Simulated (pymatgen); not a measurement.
# SrBrF seen with X-rays and with neutrons

SrBrF, tetragonal, space group P4/nmm (No. 129), a = 4.224 Å and c = 7.382 Å (computed by DFT). Both patterns were computed from this one structure by kinematic theory, for Mo Kα radiation (0.7107 Å) and neutrons of 1.1545 Å (nuclear scattering alone). The axis d doesn’t depend on the wavelength, so lines of the same planes stand at the same place.

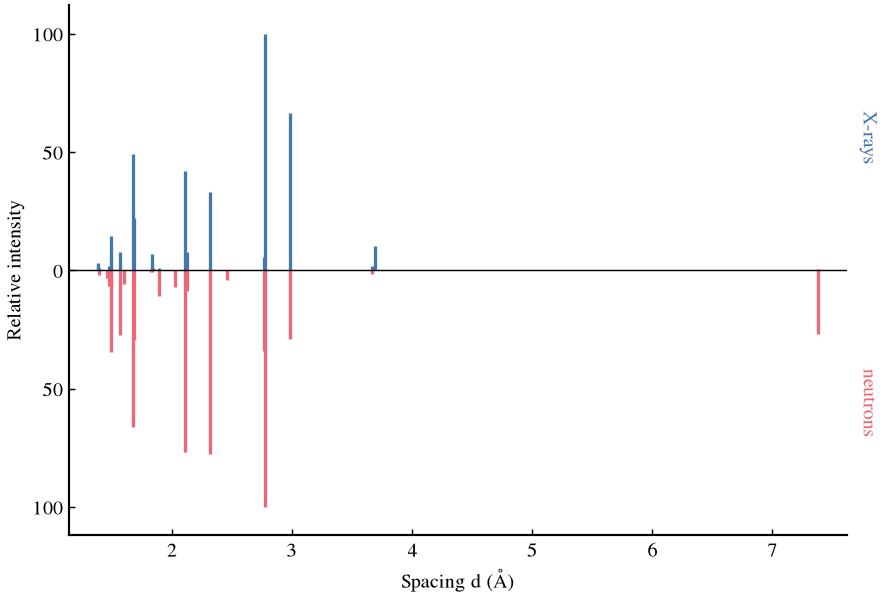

(102), at d = 2.779 Å, is the strongest line with both in the range shown. (112) goes from 33 % with X-rays to 77 % with neutrons. (110) goes from 66 % with X-rays to 29 % with neutrons. X-rays scatter from electrons, so Sr with 38 of them outweighs F with 9, and the atoms' scattering falls off towards small d. Neutrons scatter from nuclei, without such a fall-off, and with scattering lengths that have nothing to do with the number of electrons: 7.0 fm for Sr, 6.8 fm for Br and 5.7 fm for F. The X-ray pattern was computed with the atoms at rest, the neutron pattern with B factors of 1.1 to 1.6 Å². Both patterns are scaled to their strongest line in the range shown; lines under about 0.5 % are missing. The run says nothing on whether this crystal structure is the stable one.

Run times and hardware (pymatgen, SrBrF), all on 1 thread of Arm Neoverse V2, shared host:

| run | wall time |
| --- | --- |
| X-ray powder pattern | 1.2 s |
| neutron powder pattern | 1.2 s |
